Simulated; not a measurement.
# TlSn: single-point calculation

- system: TlSn (Pm, 2 atoms in the cell)
- method: DFT r2SCAN, scalar-relativistic, plane waves, PAW, no spin polarisation

The structure derives from an entry of the Crystallography Open Database. It belongs to a series of runs on one base structure; here: atom 1 (Tl) moved by (-0.100, -0.100) A along y and z. Figures and captions count atoms from 1; the log counts them from 0 in places.

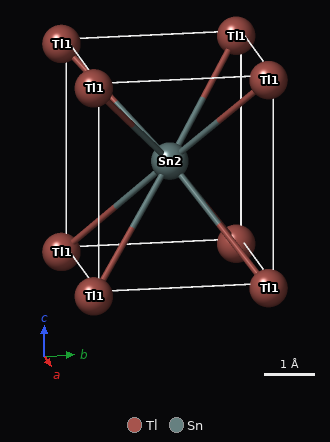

Fig. 1: The input geometry (ball-and-stick view of the cell of the calculation, seen slightly off an axis; atoms are numbered from 1 in the order of the input). An atom can appear more than once, as a periodic image.

The input
```yaml
crystal:
  lattice:
    - [3.6147298654, 0.0, 0.0]
    - [0.0, 3.6147298654, 0.0]
    - [0.0, 0.0, 4.375]
  atoms:
    - { symbol: Tl, position: [0.0, -0.0276645846, -0.0228571429] }
    - { symbol: Sn, position: [0.5, 0.5, 0.5] }
basis:
  ecutwfc: 500
kpoints:
  mp_grid: { grid: [14, 14, 12] }
hamiltonian:
  xc: r2scan
scf:
  occupations: { method: gaussian, width: 0.15 }
output:
  forces: true
  stress: true
  eigenvalues: true
  write_density: true
  write_potential: true
  elf: true
  volumetric_format: npy
```

Run on 1 thread of Arm Neoverse V1, 24 GiB of memory available, shared host.

Run as:
```bash
dft run input.yaml --threads 1 --pin off --max-ram 2560MiB --backend cpu --events-out ev --progress --plain --runs-dir out
```

Log
```
Engine: dft, aarch64-unknown-linux-gnu
Pseudopotentials: kind: paw
Pseudopotential: Tl, paw, valence charge 13, recommended cutoff 500 eV (meta_gga), Tl.paw
Pseudopotential: Sn, paw, valence charge 14, recommended cutoff 500 eV (meta_gga), Sn.paw
Functional definition: r2SCAN
  parameter k0 = 0.174
  parameter k1 = 0.065
  parameter a1 = 4.9479
  exchange = r2scan_x(k0 = k0, k1 = k1, a1 = a1)
  correlation = r2scan_c
Crystal: 2 atoms, lattice volume = 57.165 Å³
Basis set: ecut = 500 eV, 1471 PW (Γ), exchange–correlation on 108×108×128 points (64 copies of the dense FFT grid, shifted against one another)
Bands: 18, of which v1, the nominal top of the filled ones, is band 14 counted from 1 (13 counted from 0)
Symmetry: 2 space group operations
Space group: Pm (ITA 6), of the structure as read, at distance tolerance 3.9e-5 Å
k-points: 688 of 2352 (time reversal used)
Non-local potential: Tl, projectors of the file, l = 0: 2, l = 1: 2, l = 2: 2, l = 3: 1
Non-local potential: Sn, projectors of the file, l = 0: 2, l = 1: 2, l = 2: 2, l = 3: 2
PAW form: soft (Blöchl's): semilocal exchange-correlation on the pseudo side does not see the compensation charge
PAW frozen core: Tl, regenerated for the run's functional (the file was generated under x = pbe(κ = 0.804, μ = 0.2195149727645171), c = pbe(β = 0.06672455060314922))
PAW frozen core: Sn, regenerated for the run's functional (the file was generated under x = pbe(κ = 0.804, μ = 0.2195149727645171), c = pbe(β = 0.06672455060314922))
PAW one-centre angular grid: Tl, 590 points (default); XC on 160 Gauss nodes
PAW one-centre angular grid: Sn, 590 points (default); XC on 249 of its mesh's 2787 points in the sphere
Initial density: superposition of atomic densities (neutral atoms: chi_scale 0, normalization atom), corrected by the library's trained network
Initial wavefunctions: pseudopotential atomic-orbital guess
Functional: x = r2scan, c = r2scan; τ floored in thin density (d = 2e-4 eV/Å³)
SCF iter   1: F=—  HF=-17496.889205 eV  |F-HF|=—  |Δ(HF+E_count)|=         —  Δρ=7.10e-3  dr2=2.19e-2  dr2_τ=7.38e-3  ethr=1.77e-3  ⟨swp⟩=5.5  Hψ=63502  notcnv=0
preconditioner: auto → Kerker (q_TF=auto, 2.408 Å⁻¹)  [metal: Δε(μ)=0.002 eV  Ē_g=18.022 eV  σ=0.150 eV  W_gap=0.01  n_scr=14 (ndim 8)  ℏωp=25.5 eV  f_vac=0.000  D(μ)=0.85/eV (n_scr^D=2)]
SCF iter   2: F=—  HF=-17496.891078 eV  |F-HF|=—  |Δ(HF+E_count)|=   1.87e-3  Δρ=3.10e-3  dr2=4.57e-3  dr2_τ=3.25e-4  ethr=8.11e-5  ⟨swp⟩=2.0  Hψ=23383  notcnv=0  defer=1
SCF iter   3: F=—  HF=-17496.890785 eV  |F-HF|=—  |Δ(HF+E_count)|=   2.93e-4  Δρ=6.46e-4  dr2=3.49e-4  dr2_τ=4.77e-6  ethr=1.69e-5  ⟨swp⟩=2.0  Hψ=17915  notcnv=0  defer=1
SCF iter   4: F=—  HF=-17496.891031 eV  |F-HF|=—  |Δ(HF+E_count)|=   2.45e-4  Δρ=2.64e-4  dr2=5.64e-5  dr2_τ=5.97e-7  ethr=1.29e-6  ⟨swp⟩=3.0  Hψ=21724  notcnv=0  defer=1
SCF iter   5: F=—  HF=-17496.891058 eV  |F-HF|=—  |Δ(HF+E_count)|=   2.69e-5  Δρ=8.14e-5  dr2=8.49e-6  dr2_τ=4.70e-8  ethr=2.09e-7  ⟨swp⟩=3.0  Hψ=19624  notcnv=0  defer=1
SCF iter   6: F=—  HF=-17496.891061 eV  |F-HF|=—  |Δ(HF+E_count)|=   3.27e-6  Δρ=2.79e-5  dr2=2.38e-7  dr2_τ=3.03e-8  ethr=3.14e-8  ⟨swp⟩=2.2  Hψ=16293  notcnv=0  defer=1
SCF iter   7: F=-17496.891061 eV  HF=-17496.891061 eV  |F-HF|=2.75e-8  |Δ(HF+E_count)|=   3.28e-7  Δρ=5.88e-6  dr2=2.92e-8  dr2_τ=4.81e-10  ethr=3.70e-10  ⟨swp⟩=11.1  Hψ=86470  notcnv=0
SCF 1 converged in 7 iterations: F = -17496.891061 eV  dr2 = 2.92e-8
  greatest PAW one-centre occupation: 0.991 electrons in one spin orbital (limit 2), on the Sn atom at site 1 (counted from 0), in its partial waves of l = 2
SCF converged after 7 iterations
Free energy (F): -17496.891061 eV
Harris-Foulkes:  -17496.891061 eV  (|F-HF|=2.75e-8)
Internal energy: -17496.881519 eV  (E = F + TS)
E sigma→0 (E₀):  -17496.886290 eV
Entropy (-TS):   -0.009542 eV (-4.771 meV/atom)
Fermi energy:    10.200327 eV
--- Per-component energies (eV) ---
  E_band       = -98.547153
  E_kinetic    = 520.111771
  E_local      = -1743.799227  (includes V_loc(G=0)·N_el)
  E_nonlocal   = 284.084116
  E_hartree    = 862.123546
  E_xc         = -593.466368
  E_vxc        = -261.467025  (∫ρ·V_xc dr)
  E_paw        = -14349.226623  (= ΣΔE_a)
  E_vpaw       = -640.552021  (= ΣTr[D̂ρ^β])
  E_aug_tail   = 0.000017  (compensation charges beyond the density's cutoff)
  E_vtau       = 18.825599  (kinetic-family band-sum trace: ∫τ·v_τ [+ j·A + Jᵃ·Aᵃ] dr)
  E_ewald      = -2478.483830
  E_core_change = 1.775081  (= ΣΔE_core)
  E_smearing   = -0.009542  (= −TS)
  E_closure    = 0.000000  (closes the sum)
  Σ components = -17496.891061   (vs F -17496.891061, Δ=0.00e0)
--- Forces (eV/Å), atoms counted from 1 ---
  atom   1  Tl     0.00000000     0.08991822     0.22959242
  atom   2  Sn     0.00000000    -0.08992767    -0.22960703
  max |Σ_I F_I| component: 1.46e-5 eV/Å
--- Stress (GPa, compression-positive) ---
        0.052875       0.000000       0.000000
        0.000000      -0.038040       0.195337
        0.000000       0.195337       0.947741
  P = ⅓ Tr σ = 0.3209 GPa (3.209 kbar)
--- Band table (eV; the first three rows and the last of 688) ---
  k-point 0: bands = ["-12.1090", "-12.0707", "-12.0393", "-12.0387", "-12.0284", "-1.9885", "-1.8573", "-1.6556", "-1.6555", "-1.6043", "-0.7008", "7.2887", "8.4928", "11.8703", "11.8973", "15.7863", "16.5091", "19.4276"]
  k-point 1: bands = ["-12.1089", "-12.0699", "-12.0394", "-12.0388", "-12.0283", "-1.9883", "-1.8527", "-1.6584", "-1.6583", "-1.6043", "-0.6409", "6.5061", "9.3014", "11.9435", "11.9697", "15.9038", "16.5308", "19.1056"]
  k-point 2: bands = ["-12.1087", "-12.0677", "-12.0397", "-12.0391", "-12.0282", "-1.9878", "-1.8407", "-1.6660", "-1.6659", "-1.6045", "-0.4606", "5.3826", "10.4870", "12.1603", "12.1838", "16.2591", "16.5930", "18.3657"]
  k-point 687: bands = ["-12.0806", "-12.0666", "-12.0660", "-12.0143", "-11.9839", "-1.9480", "-1.8778", "-1.8749", "-1.5718", "-1.4497", "5.0392", "6.0504", "8.9791", "9.0118", "10.0017", "10.2085", "10.5971", "10.9591"]
```

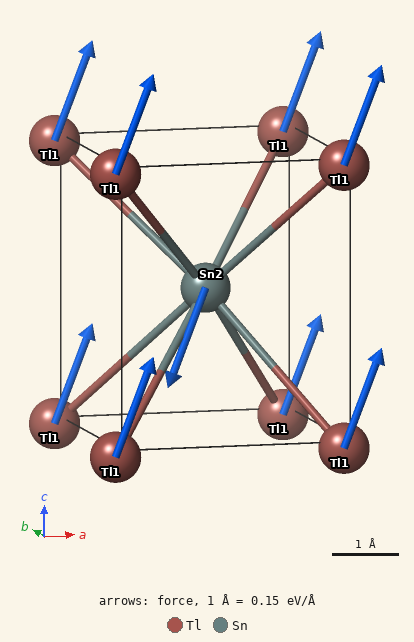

Fig. 2: Forces on the atoms as blue arrows (ball-and-stick view of the cell of the calculation, set on other vectors, seen slightly off an axis; atoms are numbered from 1 in the order of the input). The largest act on Sn2 (0.25 eV/Å); Tl1 (0.25 eV/Å). The geometry is not a stationary point of this energy.

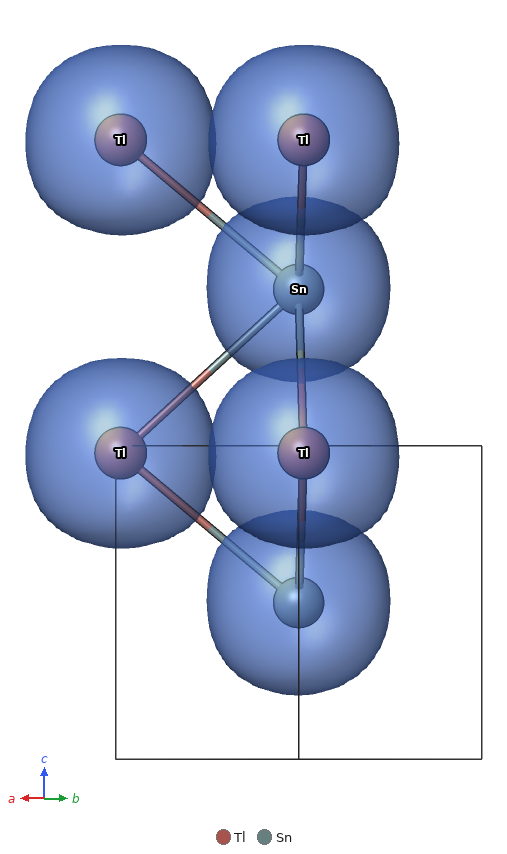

Fig. 3: Isosurface of the valence charge density (pseudo) at 0.2 e/Å³ (blue), seen along [110]. Sticks mark near contacts. The outline is the cell set on symmetry axes. At this value the density breaks into separate islands; it holds about 85 % of the electrons treated as valence (semicore included). It is pinched off along the Tl–Sn (3.25 Å), Tl–Sn (3.36 Å) and Tl–Sn (3.48 Å) contacts. On the grid the lowest density along these lines, outside the cores, is 0.16 e/Å³ (Tl–Sn, 3.25 Å), 0.14 e/Å³ (Tl–Sn, 3.36 Å) and 0.12 e/Å³ (Tl–Sn, 3.48 Å). Core electrons are frozen (PAW), so the fields are smoothed inside the atomic spheres.

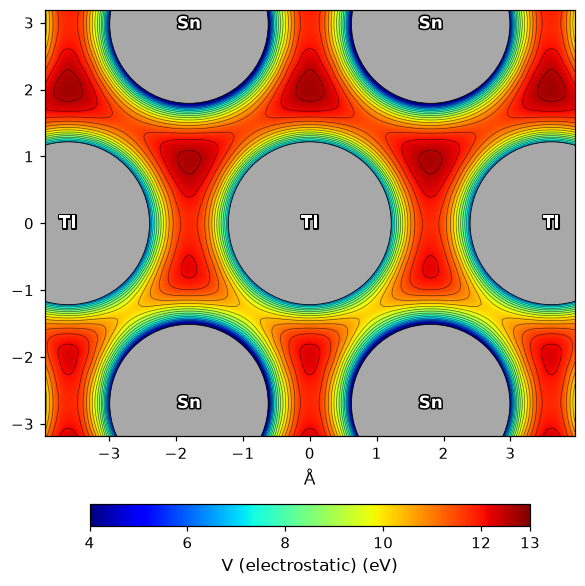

Fig. 4: Electrostatic potential energy of an electron on the (101̄) plane of the conventional cell. Grey discs, where drawn, cover atomic cores. Atoms in the plane: Tl and Sn. Outside the cores the potential energy rises away from the atoms and is highest about 2.0 Å from the nearest atoms; outside the discs it spans about 8 eV, and its zero is arbitrary.

Key numbers

| quantity | value |
| --- | --- |
| outcome | converged |
| space group (tolerance 0.01 Å) | Pm (6) |
| electrons treated | 27 |
| free energy | −17496.8911 eV |
| Fermi energy | 10.200 eV |
| gap on the k-point mesh | none (metallic) |
| pressure | 0.32 GPa |
| largest force (length of the vector) | 0.247 eV/Å |
| wall time | 3.6 min |
| peak memory | 1.1 GiB |

Remarks

Spin–orbit coupling is left out, which matters for Tl.
